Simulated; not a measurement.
# Single-point calculation, with input and output: Si2H5ClOF4

System: Si2H5ClOF4.
Method: RKS PBE0-D4/def2-TZVPP.

The geometry is the reactant side of a reaction. The reaction was set up to form Si1–Cl8, H7–F10 and O2–H9 and to break Si1–O2, H7–Cl8 and H9–F10 (atoms counted from 1 in the order of the input); sticks are drawn by distance alone. The geometry comes from this level: PBE0-D4/def2-TZVP.

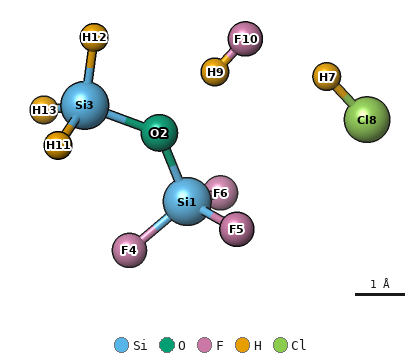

Fig. 1: The structure as given in the input (ball-and-stick view, seen at a tilt; atoms are numbered from 1 in the order of the input). Bond lengths as drawn: Cl–H 1.29 Å, F–H 0.94 Å, F–Si 1.56 to 1.57 Å, H–Si 1.48 Å and O–Si 1.62 to 1.68 Å.

Summary

- outcome: converged
- total energy: −41266.2520 eV
- mean-field energy: −41265.9740 eV
- dispersion energy: −0.2780 eV
- SCF solution under orbital rotations: stable
- HOMO: −8.92 eV
- LUMO: −0.97 eV
- hardware: 4 CPU threads and a GPU, shared host
- wall time: 3.5 s (CPU time 4.3 s)
- peak memory: 0.9 GiB

Input
```yaml
crystal:
  periodic: [false, false, false]
  atoms:
    - {symbol: Si, position_ang: [-0.801545, 0.512439, 1.183518]}
    - {symbol: O, position_ang: [-0.342276, 0.107229, -0.313394]}
    - {symbol: Si, position_ang: [-1.072732, 0.207454, -1.825961]}
    - {symbol: F, position_ang: [-2.240001, 1.138994, 1.121939]}
    - {symbol: F, position_ang: [0.184608, 1.565103, 1.780706]}
    - {symbol: F, position_ang: [-0.840132, -0.753693, 2.096018]}
    - {symbol: H, position_ang: [2.768119, -1.035873, 1.214255]}
    - {symbol: Cl, position_ang: [2.794783, -0.903316, 2.496902]}
    - {symbol: H, position_ang: [1.229695, -0.576392, -0.488562]}
    - {symbol: F, position_ang: [2.087067, -0.949647, -0.577522]}
    - {symbol: H, position_ang: [-1.367958, 1.628668, -2.111675]}
    - {symbol: H, position_ang: [-0.084869, -0.345088, -2.774566]}
    - {symbol: H, position_ang: [-2.314759, -0.595978, -1.801758]}
basis:
  gaussian: {orbitals: def2-TZVPP}
hamiltonian: {xc: pbe0, dispersion: d4}
output: {orbitals: {seedname: orbitals}}
```

Run as:
```bash
dft run in.yaml --threads 4 --pin off --events-out ev --progress --plain --max-ram 46080MiB --backend cuda --devices 0, --max-vram 37GiB
```

Log
```
Functional definition: PBE0
  name "PBE0"
  cite "Adamo & Barone, J. Chem. Phys. 110, 6158 (1999) doi:10.1063/1.478522"
  cite "Perdew, Burke & Ernzerhof, Phys. Rev. Lett. 77, 3865 (1996) doi:10.1103/PhysRevLett.77.3865"
  parent pbe
  parameter a = 0.25
  parameter kappa = 0.804
  parameter beta = 0.06672455060314922
  exchange = (1 - a)*pbe_x(kappa = kappa, mu = beta*pi^2/3) + a*exact_x
  correlation = pbe_c(beta = beta)
1977 factors; their error is unknown
mean field evaluation 1: about -41258.6473 eV, gradient 7.3e1 eV
mean field evaluation 2: about -41251.5343 eV, gradient 1.0e2 eV
mean field evaluation 4: about -41265.8392 eV, gradient 4.0e0 eV
mean field evaluation 8: about -41265.8622 eV, gradient 3.2e-2 eV
mean field evaluation 16: about -41265.9740 eV, gradient 1.1e-4 eV
mean field -41265.97399068 eV, -1516.4965730756 hartree, gradient 2.8e-5 eV, S^2 0.000000; 0 other end points of the search recorded, 0 dependent functions left out
reference -41265.97402671 eV, -1516.4965743999 hartree; 47, 47 occupied and 304, 304 virtual orbitals, 1977 factors
Total energy: -41266.25197765 eV, -1516.5067889083 hartree
```

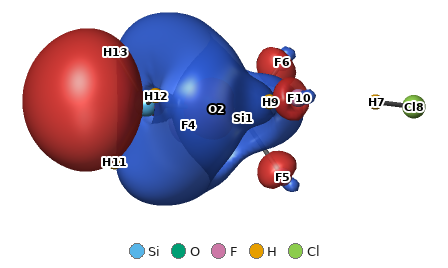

Fig. 2: One frontier orbital at ±0.08 Å⁻³ᐟ² (blue and red are the two phases), seen from the side. The LUMO, at −0.97 eV. It lies mainly on Si3 (50 %), Si1 (10 %) and O2 (10 %).

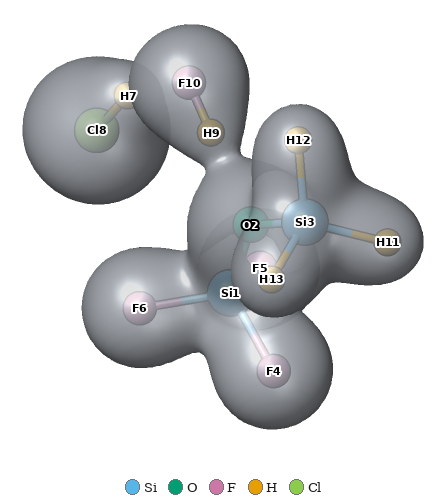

Fig. 3: Isosurface of the total electron density at 0.2 e/Å³ (grey), seen at an oblique angle. At this value the surface falls into two separate pieces. On the grid the lowest density along these lines, outside the cores, is 0.28 e/Å³ (O···H, 1.72 Å), 1.1 e/Å³ (Si–F, 1.56 Å), 1.1 e/Å³ (Si–O, 1.62 Å) and 2.3 e/Å³ (F–H, 0.94 Å).

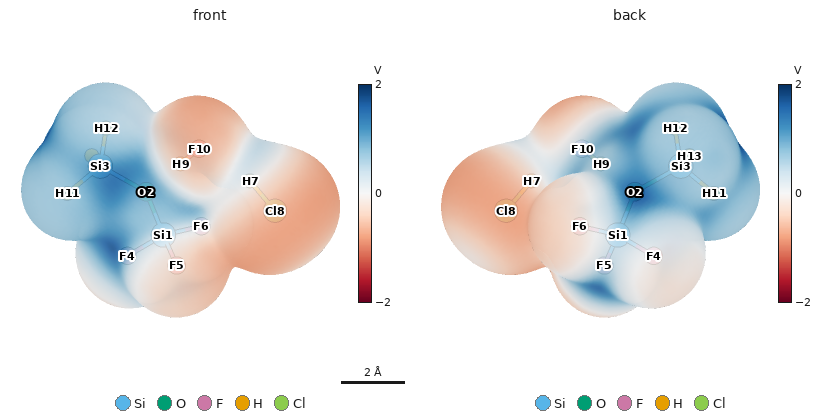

Fig. 4: The molecular electrostatic potential painted on the density surface at 0.001 e/bohr³, seen at a tilt and from behind; the colour scale runs from red (negative) to blue (positive).

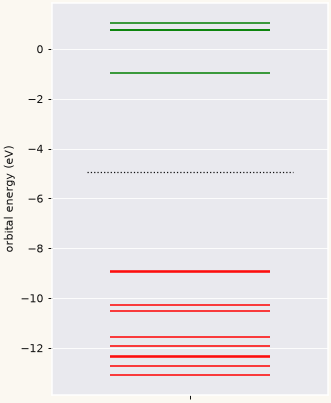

Fig. 5: Orbital energies near the frontier; the dotted line parts filled from empty levels, and levels within 0.02 eV of each other stand side by side. Highest filled −8.92 eV, lowest empty −0.97 eV, 7.95 eV apart.

Hardware: one NVIDIA H100 GPU, with 4 threads of AMD EPYC 7R13. The machine and GPU were shared with other jobs. The program was a development build.
